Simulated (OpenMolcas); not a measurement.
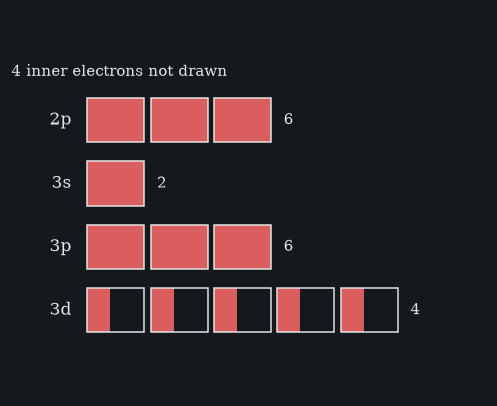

**Figure 1.** The outer shells of the leading configuration of the lowest level: a box for each of the 2l + 1 orbitals, shaded by the share of the shell that is filled, with the electron count at the right.

Multiconfigurational calculation for Fe⁴⁺ (part 1 of 2)

System: Fe⁴⁺, among 6 point charges of −2 e at 2.17 Å, octahedron (Oh), whose field is part of the energies.
Method: state-averaged CASSCF, active space 4 electrons in the shell 3d, basis ANO-RCC-VDZP, DKH2 scalar Hamiltonian, spin-orbit coupling by RASSI with atomic mean-field integrals (OpenMolcas).

The program's output (extracts):
```
--- SEWARD ---
Basis set label: FE.ANO-RCC...5S4P2D1F.

      Electronic valence basis set:
      ------------------
      Associated Effective Charge  26.000000 au
      Associated Actual Charge     26.000000 au
      Nuclear Model: Point charge

      Shell  nPrim  nBasis  Cartesian Spherical Contaminant
         s      21       5        X
         p      15       4        X
         d      10       2                 X
         f       6       1                 X
                  Relativistic Douglas-Kroll-Hess integrals:
                    - DKH order of Hamiltonian: 2
                    - DKH order of Properties : 0
                  Atomic mean-field integrals
--- RASSCF ---
Wave function specifications:
      -----------------------------

      Number of closed shell electrons          18
      Number of electrons in active shells       4
      Max number of holes in RAS1 space          0
      Max nr of electrons in RAS3 space          0
      Number of inactive orbitals                9
      Number of active orbitals                  5
      Number of secondary orbitals              20
      Spin quantum number                      2.0
      State symmetry                             1
Orbital specifications:
      -----------------------

      Symmetry species                           1   2
                                                ag  au
      Frozen orbitals                            0   0
      Inactive orbitals                          3   6
      Active orbitals                            5   0
      RAS1 orbitals                              0   0
      RAS2 orbitals                              5   0
      RAS3 orbitals                              0   0
      Secondary orbitals                         7  13
      Deleted orbitals                           0   0
      Number of basis functions                 15  19
      Number of CSFs                             5
      Number of root(s) required                 5
      Iter CI   SX   CI       RASSCF       Energy    max ROT     max BLB   max BLB  Level Ln srch  Step   QN
          iter iter root      energy       change     param      element    value   shift minimum  type update
 Nr of preliminary CI iterations:   1
      Total energies have been shifted. Add                -1000.00 au
        1   1    5    0  -278.61312293    0.00E+00  -2.34E-01*   4  10 2 -6.49E-01*  0.00   0.00    SX    NO
        2   1    4    0  -279.18663548   -5.74E-01* -2.41E-02    6  12 2  2.37E-01*  0.00   0.00    SX    NO
        3   1    4    0  -279.20255058   -1.59E-02*  2.11E-02    6  12 2 -3.58E-02*  0.00   0.00    SX    NO
        4   1    4    0  -279.20421123   -1.66E-03*  8.92E-03    6  12 2  2.24E-02*  0.00   0.00    SX    NO
        5   1    4    0  -279.20454314   -3.32E-04* -2.87E-03    6  12 2 -9.86E-03*  0.00   0.68    QN   YES
        6   1    3    0  -279.20463743   -9.43E-05* -6.01E-05    4  10 2 -9.92E-05   0.00   1.02    QN   YES
        7   1    2    0  -279.20463746   -2.92E-08*  7.25E-07    6  12 2  5.26E-06   0.00   1.00    QN   YES
        8   1    2    0  -279.20463746   -1.96E-11   4.52E-08    6  12 2  4.22E-07   0.00   1.06    QN   YES
      Convergence after  8 iterations
        9   1    2    0  -279.20463746    1.14E-12   4.52E-08    3   9 1 -5.91E-09   0.00   1.06    QN   YES
      Natural orbitals and occupation numbers for root  1
      sym 1:   1.000000   1.000000  -0.000000   1.000000   1.000000
      Natural orbitals and occupation numbers for root  2
      sym 1:   1.000000   1.000000   1.000000   1.000000   0.000000
      Natural orbitals and occupation numbers for root  3
      sym 1:   1.000000   1.000000  -0.000000   1.000000   1.000000
::    RASSCF root number  1 Total energy:  -1279.20853388
::    RASSCF root number  2 Total energy:  -1279.20853388
::    RASSCF root number  3 Total energy:  -1279.20203985
::    RASSCF root number  4 Total energy:  -1279.20203985
::    RASSCF root number  5 Total energy:  -1279.20203985
--- RASSCF ---
Wave function specifications:
      -----------------------------

      Number of closed shell electrons          18
      Number of electrons in active shells       4
      Max number of holes in RAS1 space          0
      Max nr of electrons in RAS3 space          0
      Number of inactive orbitals                9
      Number of active orbitals                  5
      Number of secondary orbitals              20
      Spin quantum number                      1.0
      State symmetry                             1
Orbital specifications:
      -----------------------

      Symmetry species                           1   2
                                                ag  au
      Frozen orbitals                            0   0
      Inactive orbitals                          3   6
      Active orbitals                            5   0
      RAS1 orbitals                              0   0
      RAS2 orbitals                              5   0
      RAS3 orbitals                              0   0
      Secondary orbitals                         7  13
      Deleted orbitals                           0   0
      Number of basis functions                 15  19
      Number of CSFs                            45
      Number of root(s) required                45
      Iter CI   SX   CI       RASSCF       Energy    max ROT     max BLB   max BLB  Level Ln srch  Step   QN
          iter iter root      energy       change     param      element    value   shift minimum  type update
 Nr of preliminary CI iterations:   1
      Total energies have been shifted. Add                -1000.00 au
        1   1    3    0  -279.01776013    0.00E+00   1.44E-02    4  11 1 -1.72E-02*  0.00   0.00    SX    NO
        2   1    4    0  -279.01857413   -8.14E-04*  4.50E-03    6  10 2 -1.38E-02*  0.00   0.00    SX    NO
        3   1    4    0  -279.01867496   -1.01E-04*  2.22E-03    6  10 2  5.21E-03*  0.00   0.00    SX    NO
        4   1    4    0  -279.01869529   -2.03E-05*  1.00E-03    6  10 2 -2.47E-03*  0.00   0.00    SX    NO
        5   1    3    0  -279.01869955   -4.25E-06* -3.14E-04    6  10 2  1.12E-03*  0.00   0.69    QN   YES
        6   1    2    0  -279.01870067   -1.12E-06*  3.02E-07    6  10 2  1.06E-06   0.00   1.00    QN   YES
        7   1    1    0  -279.01870067   -1.59E-12   8.95E-11    6   7 2  3.21E-08   0.00   1.00    QN   YES
      Convergence after  7 iterations
        8   1    1    0  -279.01870067   -2.27E-13   8.95E-11    6   7 2  3.22E-08   0.00   1.00    QN   YES
      Natural orbitals and occupation numbers for root  1
      sym 1:   0.987232   1.339294   0.988195   0.287472   0.397806
      Natural orbitals and occupation numbers for root  2
      sym 1:   0.988221   1.339299   0.987266   0.396583   0.288631
      Natural orbitals and occupation numbers for root  3
      sym 1:   1.339233   0.987261   0.987386   0.412329   0.273790
::    RASSCF root number  1 Total energy:  -1279.08819537
::    RASSCF root number  2 Total energy:  -1279.08819537
::    RASSCF root number  3 Total energy:  -1279.08819537
::    RASSCF root number  4 Total energy:  -1279.08601697
::    RASSCF root number  5 Total energy:  -1279.08601697
::    RASSCF root number  6 Total energy:  -1279.08211934
::    RASSCF root number  7 Total energy:  -1279.08211934
::    RASSCF root number  8 Total energy:  -1279.08211934
::    RASSCF root number  9 Total energy:  -1279.08105786
::    RASSCF root number 10 Total energy:  -1279.08105786
::    RASSCF root number 11 Total energy:  -1279.08105786
::    RASSCF root number 12 Total energy:  -1279.07058249
::    RASSCF root number 13 Total energy:  -1279.07058249
::    RASSCF root number 14 Total energy:  -1279.07058249
::    RASSCF root number 15 Total energy:  -1279.06803587
::    RASSCF root number 16 Total energy:  -1279.06539273
::    RASSCF root number 17 Total energy:  -1279.06539273
::    RASSCF root number 18 Total energy:  -1279.06539273
::    RASSCF root number 19 Total energy:  -1279.06034675
::    RASSCF root number 20 Total energy:  -1279.06034675
::    RASSCF root number 21 Total energy:  -1279.06034675
::    RASSCF root number 22 Total energy:  -1279.05572950
::    RASSCF root number 23 Total energy:  -1279.05258914
::    RASSCF root number 24 Total energy:  -1279.05258914
::    RASSCF root number 25 Total energy:  -1279.05258914
::    RASSCF root number 26 Total energy:  -1279.05211404
::    RASSCF root number 27 Total energy:  -1279.05211404
::    RASSCF root number 28 Total energy:  -1279.04715303
::    RASSCF root number 29 Total energy:  -1279.04715303
::    RASSCF root number 30 Total energy:  -1279.04715303
--- RASSCF ---
Wave function specifications:
      -----------------------------

      Number of closed shell electrons          18
      Number of electrons in active shells       4
      Max number of holes in RAS1 space          0
      Max nr of electrons in RAS3 space          0
      Number of inactive orbitals                9
      Number of active orbitals                  5
      Number of secondary orbitals              20
      Spin quantum number                      0.0
      State symmetry                             1
Orbital specifications:
      -----------------------

      Symmetry species                           1   2
                                                ag  au
      Frozen orbitals                            0   0
      Inactive orbitals                          3   6
      Active orbitals                            5   0
      RAS1 orbitals                              0   0
      RAS2 orbitals                              5   0
      RAS3 orbitals                              0   0
      Secondary orbitals                         7  13
      Deleted orbitals                           0   0
      Number of basis functions                 15  19
      Number of CSFs                            50
      Number of root(s) required                50
      Iter CI   SX   CI       RASSCF       Energy    max ROT     max BLB   max BLB  Level Ln srch  Step   QN
          iter iter root      energy       change     param      element    value   shift minimum  type update
 Nr of preliminary CI iterations:   1
      Total energies have been shifted. Add                -1000.00 au
        1   1    3    0  -278.92620969    0.00E+00   5.63E-03    5  12 1 -6.79E-03*  0.00   0.00    SX    NO
        2   1    4    0  -278.92642201   -2.12E-04*  1.71E-03    4  12 2 -7.01E-03*  0.00   0.00    SX    NO
        3   1    4    0  -278.92644735   -2.53E-05*  8.48E-04    4  12 2  2.57E-03*  0.00   0.00    SX    NO
        4   1    3    0  -278.92645236   -5.01E-06*  3.77E-04    4  12 2 -1.22E-03*  0.00   0.00    SX    NO
        5   1    3    0  -278.92645339   -1.03E-06* -1.18E-04    4  12 2  5.46E-04*  0.00   0.69    QN   YES
        6   1    2    0  -278.92645366   -2.64E-07*  8.84E-08    2  12 2 -2.51E-07   0.00   1.00    QN   YES
        7   1    1    0  -278.92645366    4.55E-13  -2.50E-11    4   9 2  2.47E-08   0.00   0.07    QN   YES
      Convergence after  7 iterations
        8   1    1    0  -278.92645366    1.82E-12  -2.50E-11    4   9 2  2.47E-08   0.00   0.07    QN   YES
      Natural orbitals and occupation numbers for root  1
      sym 1:   1.330942   0.415613   1.027257   0.276878   0.949310
      Natural orbitals and occupation numbers for root  2
      sym 1:   1.255696   0.276878   1.177749   0.415613   0.874064
      Natural orbitals and occupation numbers for root  3
      sym 1:   1.416740   0.195491   1.130108   0.399852   0.857810
::    RASSCF root number  1 Total energy:  -1279.02830987
::    RASSCF root number  2 Total energy:  -1279.02830987
::    RASSCF root number  3 Total energy:  -1279.02783565
::    RASSCF root number  4 Total energy:  -1279.02783565
::    RASSCF root number  5 Total energy:  -1279.02783565
::    RASSCF root number  6 Total energy:  -1279.02549062
::    RASSCF root number  7 Total energy:  -1279.02148033
::    RASSCF root number  8 Total energy:  -1279.02148033
::    RASSCF root number  9 Total energy:  -1279.02148033
::    RASSCF root number 10 Total energy:  -1279.02142467
::    RASSCF root number 11 Total energy:  -1279.02123241
::    RASSCF root number 12 Total energy:  -1279.02123241
::    RASSCF root number 13 Total energy:  -1279.02123241
::    RASSCF root number 14 Total energy:  -1279.01659402
::    RASSCF root number 15 Total energy:  -1279.01659402
::    RASSCF root number 16 Total energy:  -1279.01659402
::    RASSCF root number 17 Total energy:  -1279.01119454
::    RASSCF root number 18 Total energy:  -1279.01119454
::    RASSCF root number 19 Total energy:  -1279.00720845
::    RASSCF root number 20 Total energy:  -1279.00720845
::    RASSCF root number 21 Total energy:  -1279.00720845
::    RASSCF root number 22 Total energy:  -1279.00435583
::    RASSCF root number 23 Total energy:  -1278.97949438
::    RASSCF root number 24 Total energy:  -1278.97026821
::    RASSCF root number 25 Total energy:  -1278.97026821
::    RASSCF root number 26 Total energy:  -1278.96236395
::    RASSCF root number 27 Total energy:  -1278.96236395
::    RASSCF root number 28 Total energy:  -1278.96236395
::    RASSCF root number 29 Total energy:  -1278.92865953
::    RASSCF root number 30 Total energy:  -1278.92865953
--- RASSI ---
SPIN-FREE ENERGIES:
  (Shifted by EMIN (a.u.) =      -1279.2085338810)

 SF State       Relative EMIN(au)   Rel lowest level(eV)    D:o, cm**(-1)      L_eff

     1             0.0000000000        0.0000000000              0.0000         2.0
     2             0.0000000000        0.0000000000              0.0000         2.0
     3             0.0064940300        0.1767115589           1425.2748         2.0
     4             0.0064940300        0.1767115589           1425.2748         2.0
     5             0.0064940300        0.1767115589           1425.2748         2.0
     6             0.1203385107        3.2745776952          26411.2503         4.9
     7             0.1203385107        3.2745776952          26411.2503         4.9
     8             0.1203385107        3.2745776952          26411.2503         4.9
     9             0.1225169092        3.3338549384          26889.3535         5.0
    10             0.1225169092        3.3338549384          26889.3535         5.0
    11             0.1264145385        3.4399148339          27744.7842         4.9
    12             0.1264145385        3.4399148339          27744.7842         4.9
    13             0.1264145385        3.4399148339          27744.7842         4.9
    14             0.1274760181        3.4687991658          27977.7521         4.7
    15             0.1274760181        3.4687991658          27977.7521         4.7
    16             0.1274760181        3.4687991658          27977.7521         4.7
    17             0.1379513949        3.7538486899          30276.8315         2.3
    18             0.1379513949        3.7538486899          30276.8315         2.3
    19             0.1379513949        3.7538486899          30276.8315         2.3
    20             0.1404980118        3.8231456668          30835.7494         3.0
    21             0.1431411470        3.8950690389          31415.8505         3.1
    22             0.1431411470        3.8950690389          31415.8505         3.1
    23             0.1431411470        3.8950690389          31415.8505         3.1
    24             0.1481871297        4.0323772217          32523.3157         2.9
    25             0.1481871297        4.0323772217          32523.3157         2.9
    26             0.1481871297        4.0323772217          32523.3157         2.9
    27             0.1528043825        4.1580190711          33536.6855         4.0
    28             0.1559447432        4.2434726402          34225.9150         3.9
    29             0.1559447432        4.2434726402          34225.9150         3.9
    30             0.1559447432        4.2434726402          34225.9150         3.9
    31             0.1564198418        4.2564007324          34330.1871         4.0
    32             0.1564198418        4.2564007324          34330.1871         4.0
    33             0.1613808539        4.3913967471          35419.0034         4.0
    34             0.1613808539        4.3913967471          35419.0034         4.0
    35             0.1613808539        4.3913967471          35419.0034         4.0
    51             0.1802240092        4.9041451256          39554.5980         5.9
    52             0.1802240092        4.9041451256          39554.5980         5.9
    53             0.1806982263        4.9170492304          39658.6766         5.9
    54             0.1806982263        4.9170492304          39658.6766         5.9
    55             0.1806982263        4.9170492304          39658.6766         5.9
Eigenvalues of complex Hamiltonian:
   -----------------------------------
  (Shifted by EMIN (a.u.) =      -1279.2085338810)

 SO State       Relative EMIN(au)   Rel lowest level(eV)    D:o, cm**(-1)     J-value

     1            -0.0016754853        0.0000000000              0.0000         1.2
     2            -0.0012411468        0.0118189521             95.3263         1.3
     3            -0.0012411468        0.0118189521             95.3263         1.6
     4            -0.0012411468        0.0118189521             95.3263         1.6
     5            -0.0007506815        0.0251651941            202.9710         1.7
     6            -0.0007506815        0.0251651941            202.9710         2.2
     7            -0.0004510019        0.0333198908            268.7430         2.2
     8            -0.0004510019        0.0333198908            268.7430         2.2
     9            -0.0004510019        0.0333198908            268.7430         2.0
    10            -0.0000914690        0.0431032790            347.6514         2.4
    11             0.0052896023        0.1895296903           1528.6600         1.8
    12             0.0052896023        0.1895296903           1528.6600         2.1
    13             0.0052896023        0.1895296903           1528.6600         2.1
    14             0.0057303778        0.2015238030           1625.3991         2.2
    15             0.0057303778        0.2015238030           1625.3991         2.5
    16             0.0057303778        0.2015238030           1625.3991         2.2
    17             0.0064793667        0.2219048289           1789.7831         2.8
    18             0.0073972004        0.2468803549           1991.2243         2.0
    19             0.0073972004        0.2468803549           1991.2243         3.2
    20             0.0073972004        0.2468803549           1991.2243         3.2
    21             0.0075686837        0.2515466525           2028.8606         2.7
    22             0.0075686837        0.2515466525           2028.8606         3.2
    23             0.0083775709        0.2735575962           2206.3908         2.9
    24             0.0083775709        0.2735575962           2206.3908         3.4
    25             0.0083775709        0.2735575962           2206.3908         2.9
    26             0.1190544753        3.2852295896          26497.1636         3.1
    27             0.1190544753        3.2852295896          26497.1636         3.1
    28             0.1190544753        3.2852295896          26497.1636         3.7
    29             0.1194663330        3.2964368093          26587.5559         3.0
    30             0.1194663330        3.2964368094          26587.5559         4.1
    31             0.1204759664        3.3239103321          26809.1448         4.3
    32             0.1204759664        3.3239103321          26809.1448         4.3
    33             0.1204759664        3.3239103321          26809.1448         3.9
    34             0.1208943629        3.3352954822          26900.9723         4.4
    35             0.1221666804        3.3699170052          27180.2137         3.5
    36             0.1221666804        3.3699170052          27180.2137         4.3
    37             0.1221666804        3.3699170052          27180.2137         4.3
    38             0.1224686637        3.3781343882          27246.4913         3.9
    39             0.1224686637        3.3781343882          27246.4913         3.9
    40             0.1224686637        3.3781343882          27246.4913         5.1
```

(Continued in part 2.) Outcome of the run: converged.

Timing: the OpenMolcas run behind this took 70 s (wall time) on one thread of AMD EPYC 7571. The command was `OMP_NUM_THREADS=1 MOLCAS_MEM=1689 MOLCAS_PROJECT=a pymolcas a.inp > a.log`. The host was shared with other jobs, which can slow a run.
